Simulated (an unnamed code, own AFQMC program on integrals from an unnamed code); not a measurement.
# Si2H2 (singlet): quantum Monte Carlo beside coupled cluster at scale of all distances = 1.316, cc-pVDZ

How near does AFQMC come to the top of the ladder for Si2H2 (singlet)?

The runs use the unnamed code, Gaussian basis, and an in-house AFQMC program on its integrals; all values are calculated; cc-pVDZ, frozen cores.

The runs, in order: PBE (unrestricted); r2SCAN (unrestricted); PBE0 (unrestricted); B3LYP (unrestricted); wB97M-V (unrestricted); B2PLYP (unrestricted); CCSD(T) on RHF; CCSDT(Q) on RHF; Phaseless AFQMC, CISD trial on RHF; UHF; CCSD(T) on UHF; CCSDT(Q) on UHF; Phaseless AFQMC, CISD trial on UHF.

18 further runs of the same task are left out: 18 that didn't finish. Runs told in other sessions of the task aren't counted.

**1. The system**

The geometry derives from a PBE0/def2-TZVP stationary point (not a proven minimum). All distances are scaled together.

4 atoms, charge 0, spin multiplicity 1.

Atoms are counted from 1 here; the program's logs count them from 0.

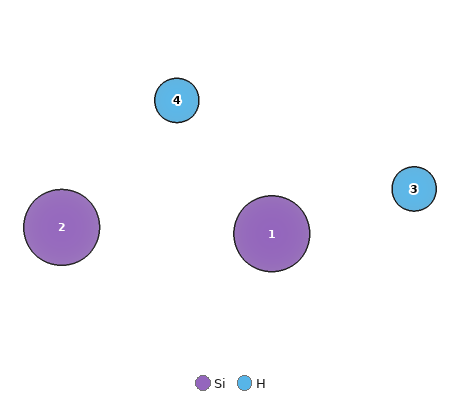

The geometry (silicon purple, hydrogen blue); atoms are numbered from 1 in the order of the file.

**2. PBE (unrestricted)**

Contents of in.yaml:

```yaml
crystal:
  periodic: [false, false, false]
  atoms:
    - {symbol: Si, position_ang: [0.000000, 0.084348, 1.323089]}
    - {symbol: Si, position_ang: [0.000000, -0.006109, -1.440808]}
    - {symbol: H, position_ang: [0.000000, -0.502497, 3.198159]}
    - {symbol: H, position_ang: [0.000000, -1.677572, 0.081988]}
basis:
  gaussian: {orbitals: cc-pVDZ}
magnetization: {spin_polarized: true, initial_magnetization: 0}
hamiltonian: {xc: {name: PBE}}
output: {orbitals: {seedname: orbitals}}
```

On the command line:

```console
dft run in.yaml --threads 1 --pin off --events-out ev --progress --plain --max-ram 1382MiB
```

Standard output:

```text
Functional definition: PBE
  name "PBE"
  cite "Perdew, Burke & Ernzerhof, Phys. Rev. Lett. 77, 3865 (1996) doi:10.1103/PhysRevLett.77.3865"
  parent pbe
  parameter kappa = 0.804
  parameter beta = 0.06672455060314922
  exchange = pbe_x(kappa = kappa, mu = beta*pi^2/3)
  correlation = pbe_c(beta = beta)
457 factors; integrals over basis functions are off by at most 1.5e-3 eV
mean field evaluation 1: about -15772.6870 eV, gradient 9.4e0 eV
mean field evaluation 2: about -15745.1182 eV, gradient 4.9e1 eV
mean field evaluation 4: about -15773.0015 eV, gradient 8.2e0 eV
mean field evaluation 8: about -15773.7482 eV, gradient 1.7e-1 eV
mean field evaluation 16: about -15773.7486 eV, gradient 1.1e-5 eV
mean field evaluation 32: about -15773.7679 eV, gradient 2.6e-5 eV
mean field evaluation 64: about -15773.7677 eV, gradient 3.6e-2 eV
mean field evaluation 96: about -15772.8099 eV, gradient 1.3e0 eV
mean field evaluation 128: about -15773.7356 eV, gradient 1.3e0 eV
mean field -15773.76788094 eV, -579.6752777807 hartree, gradient 4.5e-6 eV, S^2 0.295468; 13 other end points of the search recorded, 0 dependent functions left out
reference -15773.76791203 eV, -579.6752789231 hartree; 15, 15 occupied and 31, 31 virtual orbitals, 457 factors
Total energy: -15773.76791203 eV, -579.6752789231 hartree
```

It took 12 s on 1 thread of Intel Xeon Platinum 8175M at 2.50GHz (Skylake/Cascade Lake), shared host.

From the report: ⟨S²⟩ of the determinant 0.295 (pure singlet: 0.00).

**3. r2SCAN (unrestricted)**

in.yaml, as its differences from that of step 2:

```diff
@@ -10,3 +10,2 @@
 magnetization: {spin_polarized: true, initial_magnetization: 0}
-hamiltonian: {xc: {name: PBE}}
-output: {orbitals: {seedname: orbitals}}
+hamiltonian: {xc: {name: r2SCAN}}
```

Same command.

Standard output, cut to the lines that bear on the results:

```text
Functional definition: r2SCAN
  name "r2SCAN"
  cite "Furness, Kaplan, Ning, Perdew & Sun, J. Phys. Chem. Lett. 11, 8208 (2020) doi:10.1021/acs.jpclett.0c02405"
  cite "Furness, Kaplan, Ning, Perdew & Sun, J. Phys. Chem. Lett. 11, 9248 (2020) doi:10.1021/acs.jpclett.0c03077"
  parent r2scan
[...]
457 factors; integrals over basis functions are off by at most 1.5e-3 eV
[...]
mean field -15780.00399701 eV, -579.9044508192 hartree, gradient 1.4e-5 eV, S^2 0.627679; 14 other end points of the search recorded, 0 dependent functions left out
reference -15780.00400757 eV, -579.9044512074 hartree; 15, 15 occupied and 31, 31 virtual orbitals, 457 factors
Total energy: -15780.00400757 eV, -579.9044512074 hartree
```

It took 24 s on 1 thread of Intel Xeon Platinum 8175M at 2.50GHz (Skylake/Cascade Lake), shared host.

From the report: ⟨S²⟩ of the determinant 0.628 (pure singlet: 0.00). The determinant of r2SCAN (⟨S²⟩ 0.63) is far from a pure spin state, so its energy mixes those of several spin states; that is harmless only where they are near-degenerate.

**4. PBE0 (unrestricted)**

in.yaml, as its differences from that of step 3:

```diff
@@ -10,2 +10,3 @@
 magnetization: {spin_polarized: true, initial_magnetization: 0}
-hamiltonian: {xc: {name: r2SCAN}}
+hamiltonian: {xc: {name: PBE0}}
+output: {orbitals: {seedname: orbitals}}
```

The command is unchanged.

Standard output, cut to the lines that bear on the results:

```text
Functional definition: PBE0
  name "PBE0"
  cite "Adamo & Barone, J. Chem. Phys. 110, 6158 (1999) doi:10.1063/1.478522"
  cite "Perdew, Burke & Ernzerhof, Phys. Rev. Lett. 77, 3865 (1996) doi:10.1103/PhysRevLett.77.3865"
  parent pbe
[...]
457 factors; integrals over basis functions are off by at most 1.5e-3 eV
[...]
mean field -15774.81536146 eV, -579.7137719797 hartree, gradient 2.0e-5 eV, S^2 0.656762; 9 other end points of the search recorded, 0 dependent functions left out
reference -15774.81538537 eV, -579.7137728583 hartree; 15, 15 occupied and 31, 31 virtual orbitals, 457 factors
Total energy: -15774.81538537 eV, -579.7137728583 hartree
```

Wall time 13 s (1 thread of Intel Xeon Platinum 8175M at 2.50GHz (Skylake/Cascade Lake), shared host).

From the report: ⟨S²⟩ of the determinant 0.657 (pure singlet: 0.00). The determinant of PBE0 (⟨S²⟩ 0.66) is far from a pure spin state, so its energy mixes those of several spin states; that is harmless only where they are near-degenerate.

**5. B3LYP (unrestricted)**

in.yaml, as its differences from that of step 4:

```diff
@@ -10,3 +10,2 @@
 magnetization: {spin_polarized: true, initial_magnetization: 0}
-hamiltonian: {xc: {name: PBE0}}
-output: {orbitals: {seedname: orbitals}}
+hamiltonian: {xc: {name: B3LYP}}
```

The command is unchanged.

Standard output, cut to the lines that bear on the results:

```text
Functional definition: B3LYP
  name "B3LYP"
  cite "Stephens, Devlin, Chabalowski & Frisch, J. Phys. Chem. 98, 11623 (1994) doi:10.1021/j100096a001"
  cite "Becke, Phys. Rev. A 38, 3098 (1988) doi:10.1103/PhysRevA.38.3098"
  cite "Lee, Yang & Parr, Phys. Rev. B 37, 785 (1988) doi:10.1103/PhysRevB.37.785"
  cite "Vosko, Wilk & Nusair, Can. J. Phys. 58, 1200 (1980) doi:10.1139/p80-159"
[...]
457 factors; integrals over basis functions are off by at most 1.5e-3 eV
[...]
mean field -15782.71342052 eV, -580.0040202967 hartree, gradient 5.2e-6 eV, S^2 0.501609; 9 other end points of the search recorded, 0 dependent functions left out
reference -15782.71364000 eV, -580.0040283626 hartree; 15, 15 occupied and 31, 31 virtual orbitals, 457 factors
Total energy: -15782.71364000 eV, -580.0040283626 hartree
```

Run time: 12 s. Hardware: 1 thread of Intel Xeon Platinum 8175M at 2.50GHz (Skylake/Cascade Lake), shared host.

From the report: ⟨S²⟩ of the determinant 0.502 (pure singlet: 0.00). The determinant of B3LYP (⟨S²⟩ 0.50) is far from a pure spin state, so its energy mixes those of several spin states; that is harmless only where they are near-degenerate.

**6. wB97M-V (unrestricted)**

in.yaml, as its differences from that of step 5:

```diff
@@ -10,2 +10,3 @@
 magnetization: {spin_polarized: true, initial_magnetization: 0}
-hamiltonian: {xc: {name: B3LYP}}
+hamiltonian: {xc: {name: wB97M-V}}
+output: {orbitals: {seedname: orbitals}}
```

Same command.

Standard output, cut to the lines that bear on the results:

```text
Functional definition: wB97M-V
  name "wB97M-V"
  cite "Mardirossian & Head-Gordon, J. Chem. Phys. 144, 214110 (2016) doi:10.1063/1.4952647"
  cite "Becke, J. Chem. Phys. 107, 8554 (1997) doi:10.1063/1.475007"
  cite "Vydrov & Van Voorhis, J. Chem. Phys. 133, 244103 (2010) doi:10.1063/1.3521275"
  # Of w^i u^j: cxij and so on, Table III.
[...]
  gx(w, u) = 1 - cx + cx01*u + cx10*w
  gss(w, u) = css00 + css04*u^4 + css10*w + css20*w^2 + css43*w^4*u^3
  gos(w, u) = cos00 + cos10*w + (cos20 + cos21*u)*w^2 + (cos60 + cos61*u)*w^6
[...]
      + integral(e_c_pw_mod_opposite_spin*gos(b97_w_opposite, b97_u_opposite)) + vv10(b, c)
457 factors; integrals over basis functions are off by at most 1.5e-3 eV
166 factors; integrals over basis functions are off by at most 1.1e-5 eV
[...]
mean field -15780.04561502 eV, -579.9059802529 hartree, gradient 1.1e-5 eV, S^2 0.530610; 8 other end points of the search recorded, 0 dependent functions left out
reference -15780.04565014 eV, -579.9059815434 hartree; 15, 15 occupied and 31, 31 virtual orbitals, 457 factors
Total energy: -15780.04565014 eV, -579.9059815434 hartree
```

It took 37 s on 1 thread of Intel Xeon Platinum 8175M at 2.50GHz (Skylake/Cascade Lake), shared host.

From the report: ⟨S²⟩ of the determinant 0.531 (pure singlet: 0.00). The determinant of wB97M-V (⟨S²⟩ 0.53) is far from a pure spin state, so its energy mixes those of several spin states; that is harmless only where they are near-degenerate.

**7. B2PLYP (unrestricted)**

in.yaml, as its differences from that of step 6:

```diff
@@ -10,3 +10,3 @@
 magnetization: {spin_polarized: true, initial_magnetization: 0}
-hamiltonian: {xc: {name: wB97M-V}}
-output: {orbitals: {seedname: orbitals}}
+hamiltonian: {xc: {name: B2PLYP}}
+correlation: {electrons: outside_noble_gas}
```

The command is unchanged.

Standard output, cut to the lines that bear on the results:

```text
Functional definition: B2PLYP
  name "B2PLYP"
  cite "Grimme, J. Chem. Phys. 124, 034108 (2006) doi:10.1063/1.2148954"
  cite "Becke, Phys. Rev. A 38, 3098 (1988) doi:10.1103/PhysRevA.38.3098"
  cite "Lee, Yang & Parr, Phys. Rev. B 37, 785 (1988) doi:10.1103/PhysRevB.37.785"
[...]
457 factors; integrals over basis functions are off by at most 1.5e-3 eV
[...]
mean field -15772.79629871 eV, -579.6395727921 hartree, gradient 2.9e-6 eV, S^2 0.834402; 10 other end points of the search recorded, 0 dependent functions left out
10 core orbitals not correlated: weight in the atoms' cores, before any rotation towards them, 1.000 or more for the frozen orbitals, at most 0.000 for the correlated occupied ones
reference -15772.79643865 eV, -579.6395779351 hartree; 5, 5 occupied and 31, 31 virtual orbitals, 457 factors
second order -5.97574894 eV of doubles, -0.00000000 eV of singles
Total energy: -15774.40989087 eV, -579.6988712103 hartree
```

It took 16 s on 1 thread of Intel Xeon Platinum 8175M at 2.50GHz (Skylake/Cascade Lake), shared host.

From the report: ⟨S²⟩ of the determinant 0.834 (pure singlet: 0.00). The determinant of B2PLYP (⟨S²⟩ 0.83) is far from a pure spin state, so its energy mixes those of several spin states; that is harmless only where they are near-degenerate.

**8. CCSD(T) on RHF**

in.yaml, as its differences from that of step 7:

```diff
@@ -9,4 +9,3 @@
   gaussian: {orbitals: cc-pVDZ}
-magnetization: {spin_polarized: true, initial_magnetization: 0}
-hamiltonian: {xc: {name: B2PLYP}}
-correlation: {electrons: outside_noble_gas}
+magnetization: {spin_polarized: false}
+correlation: {method: ccsd_t, electrons: outside_noble_gas, hamiltonian_folder: ham}
```

Same command.

Standard output, cut to the lines that bear on the results:

```text
Functional definition: HF
  name "HF"
  cite "Fock, Z. Phys. 61, 126 (1930) doi:10.1007/BF01340294"
  parent pbe
[...]
457 factors; integrals over basis functions are off by at most 1.5e-3 eV
[...]
mean field -15749.02803182 eV, -578.7661050948 hartree, gradient 1.6e-6 eV, S^2 0.000000; 5 other end points of the search recorded, 0 dependent functions left out; unrestricted orbitals would lower it
[...]
determinant -15749.02803182 eV, -578.7661050948 hartree, with singles and doubles -15755.69473867 eV, -579.0111020525 hartree
determinant -15747.53966434 eV, -578.7114085987 hartree, with singles and doubles -15753.59677990 eV, -578.9340034901 hartree
determinant -15745.78403534 eV, -578.6468904228 hartree, with singles and doubles -15752.02245676 eV, -578.8761481815 hartree
[...]
unrestricted determinant -15750.18525715 eV, -578.8086323413 hartree, S^2 1.3473
10 core orbitals not correlated: weight in the atoms' cores, before any rotation towards them, 1.000 or more for the frozen orbitals, at most 0.000 for the correlated occupied ones
reference -15749.02803182 eV, -578.7661050948 hartree; 5, 5 occupied and 31, 31 virtual orbitals, 457 factors
second order -5.37079330 eV of doubles, -0.00000000 eV of singles
cycle   1  -6.66428663 eV  change    2.4e-3 eV  update   4.9e-3
[...]
cycle   9  -6.66711032 eV  change    5.4e-6 eV  update   5.2e-6
perturbative correction -0.55465786 eV, -0.0203833004 hartree
Total energy: -15756.24980000 eV, -579.0315001802 hartree
```

It took 12 s on 1 thread of Intel Xeon Platinum 8175M at 2.50GHz (Skylake/Cascade Lake), shared host.

From the report: correlation -7.2218 eV; T1 0.069; largest double amplitude 0.28.

This run also writes the integrals to the folder ham.

**9. CCSDT(Q) on RHF**

in.yaml, as its differences from that of step 8:

```diff
@@ -10,2 +10,2 @@
 magnetization: {spin_polarized: false}
-correlation: {method: ccsd_t, electrons: outside_noble_gas, hamiltonian_folder: ham}
+correlation: {method: ccsdt_q, electrons: outside_noble_gas}
```

Same command.

Standard output, cut to the lines that bear on the results:

```text
Functional definition: HF
  name "HF"
  cite "Fock, Z. Phys. 61, 126 (1930) doi:10.1007/BF01340294"
  parent pbe
[...]
880 factors; integrals over basis functions are off by at most 1.7e-7 eV
[...]
mean field -15749.02807253 eV, -578.7661065910 hartree, gradient 1.8e-6 eV, S^2 0.000000; 5 other end points of the search recorded, 0 dependent functions left out; unrestricted orbitals would lower it
[...]
determinant -15749.02807253 eV, -578.7661065910 hartree, with singles and doubles -15755.69478678 eV, -579.0111038207 hartree
determinant -15747.53967725 eV, -578.7114090732 hartree, with singles and doubles -15753.59682686 eV, -578.9340052157 hartree
determinant -15745.78402476 eV, -578.6468900343 hartree, with singles and doubles -15752.02249778 eV, -578.8761496891 hartree
[...]
unrestricted determinant -15750.18530832 eV, -578.8086342218 hartree, S^2 1.3473
10 core orbitals not correlated: weight in the atoms' cores, before any rotation towards them, 1.000 or more for the frozen orbitals, at most 0.000 for the correlated occupied ones
reference -15749.02807253 eV, -578.7661065910 hartree; 5, 5 occupied and 31, 31 virtual orbitals, 880 factors
second order -5.37086458 eV of doubles, -0.00000000 eV of singles
cycle   1  -5.96830103 eV  change   -6.0e-1 eV  update   1.8e-1
[...]
cycle  24  -7.26004728 eV  change   -4.1e-7 eV  update   2.8e-7
perturbative correction -0.08711143 eV, -0.0032012861 hartree
Total energy: -15756.37523124 eV, -579.0361096934 hartree
```

Run time: 24 s. Hardware: 1 thread of Intel Xeon Platinum 8175M at 2.50GHz (Skylake/Cascade Lake), shared host.

From the report: correlation -7.3472 eV; T1 0.076; largest double amplitude 0.35.

**10. Phaseless AFQMC, CISD trial on RHF**

It reads the integrals that the CCSD(T) run on this determinant wrote.

On the command line:

```console
afqmc ham --method phaseless --trial cisd --walkers 60 --populations 1 --least-time 40 --time-step 0.005 --steps-per-block 50 --equilibration-blocks 40 --max-blocks 300 --target-error 0.00076 --factor-cut 1e-05 --seed 9076 --release-times 0.24,0.51,0.99,1.62,2.4 --release-step 0.03 --release-every 4 --taylor-order 6
```

Standard output:

```text
orbitals 36  electrons 5 5  factors 255 of 457
reference energy -578.76610509 Eh
CCSD correlation -0.24501141 Eh in 16 cycles, weight of the determinant in the CISD state 0.7086
energy of the start -579.011116 Eh
 block  time / (1/Eh)  mean weight  energy / Eh
     1     0.250  1.0006  -579.006140
     2     0.500  0.9991  -579.006240
     3     0.750  1.0009  -579.009476
     4     1.000  0.9993  -579.013444
     5     1.250  1.0008  -579.014295
     6     1.500  0.9994  -579.015716
     7     1.750  0.9999  -579.013517
     8     2.000  1.0002  -579.012640
     9     2.250  1.0000  -579.015870
    10     2.500  0.9997  -579.023692
    17     4.250  0.9998  -579.037283
    25     6.250  0.9997  -579.039263
    33     8.250  1.0004  -579.022105
    41    10.250  0.9985  -579.033764
    49    12.250  1.0004  -579.033400
    57    14.250  1.0026  -579.052075
    65    16.250  0.9991  -579.029996
    73    18.250  0.9989  -579.017193
    81    20.250  1.0007  -579.025178
    89    22.250  1.0016  -579.032327
    97    24.250  0.9995  -579.056643
   105    26.250  0.9992  -579.042036
   113    28.250  1.0018  -579.034571
   121    30.250  1.0001  -579.028019
   129    32.250  1.0009  -579.020415
   137    34.250  0.9989  -579.020679
   145    36.250  0.9997  -579.027951
   153    38.250  1.0014  -579.025030
   161    40.250  1.0008  -579.021281
   169    42.250  1.0001  -579.030999
   177    44.250  1.0003  -579.046387
   185    46.250  1.0022  -579.036877
   193    48.250  0.9982  -579.045007
   201    50.250  0.9997  -579.050492
   209    52.250  0.9995  -579.041769
   217    54.250  1.0005  -579.021059
   225    56.250  0.9988  -579.030478
   233    58.250  1.0012  -579.025470
   241    60.250  1.0022  -579.028462
   249    62.250  1.0006  -579.021246
   257    64.250  0.9996  -579.024775
   265    66.250  0.9993  -579.020518
   273    68.250  0.9999  -579.025352
   281    70.250  0.9993  -579.049042
   289    72.250  0.9992  -579.030718
   297    74.250  1.0023  -579.031317
   305    76.250  0.9988  -579.033917
   313    78.250  1.0016  -579.017920
   321    80.250  1.0015  -579.040920
   329    82.250  1.0000  -579.031540
   337    84.250  1.0021  -579.038382
blocks merged  error / Eh  count
     1  0.000737  300
     2  0.000979  150
     4  0.001287  75
     8  0.001555  37
    16  0.001874  18
    32  0.002492  9
released: time / (1/Eh)  energy / Eh  error  mean overlap
  0.24  -579.031330  0.001845  0.9998
  0.51  -579.032132  0.001680  0.9984
  0.99  -579.032819  0.001487  0.9890
  1.62  -579.033551  0.001328  0.9801
  2.40  -579.033040  0.002141  0.9885
energy -579.032479 +/- 0.001874 Eh
```

Energy -15756.2764 ± 0.0510 eV. Caveats: constraint bias not in the error; error above the target. The error still grows with block length (0.0423 to 0.0678 eV), so the bar may be too small.

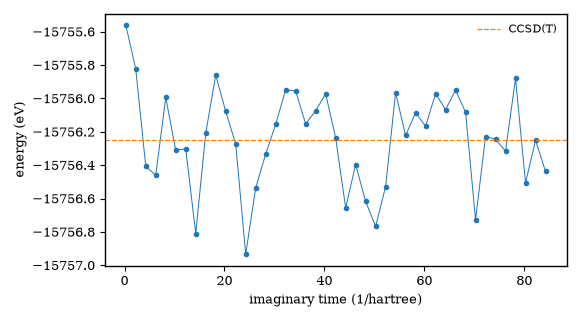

Block energies along the walk.

**11. UHF**

in.yaml, as its differences from that of step 9:

```diff
@@ -9,3 +9,4 @@
   gaussian: {orbitals: cc-pVDZ}
-magnetization: {spin_polarized: false}
-correlation: {method: ccsdt_q, electrons: outside_noble_gas}
+magnetization: {spin_polarized: true, initial_magnetization: 0}
+hamiltonian: {xc: hf}
+output: {orbitals: {seedname: orbitals}}
```

On the command line:

```console
dft run in.yaml --threads 1 --pin off --events-out ev --progress --plain --max-ram 1382MiB
```

Standard output, cut to the lines that bear on the results:

```text
Functional definition: HF
  name "HF"
  cite "Fock, Z. Phys. 61, 126 (1930) doi:10.1007/BF01340294"
  parent pbe
[...]
457 factors; integrals over basis functions are off by at most 1.5e-3 eV
[...]
mean field -15750.18525715 eV, -578.8086323414 hartree, gradient 5.7e-5 eV, S^2 1.347343; 10 other end points of the search recorded, 0 dependent functions left out
reference -15750.18525715 eV, -578.8086323414 hartree; 15, 15 occupied and 31, 31 virtual orbitals, 457 factors
Total energy: -15750.18525715 eV, -578.8086323414 hartree
```

Wall time 6 s (1 thread of Intel Xeon Platinum 8175M at 2.50GHz (Skylake/Cascade Lake), shared host).

From the report: ⟨S²⟩ of the determinant 1.347 (pure singlet: 0.00). The determinant of HF (⟨S²⟩ 1.35) is far from a pure spin state, so its energy mixes those of several spin states; that is harmless only where they are near-degenerate.

(Continued in part 2 of 2.)
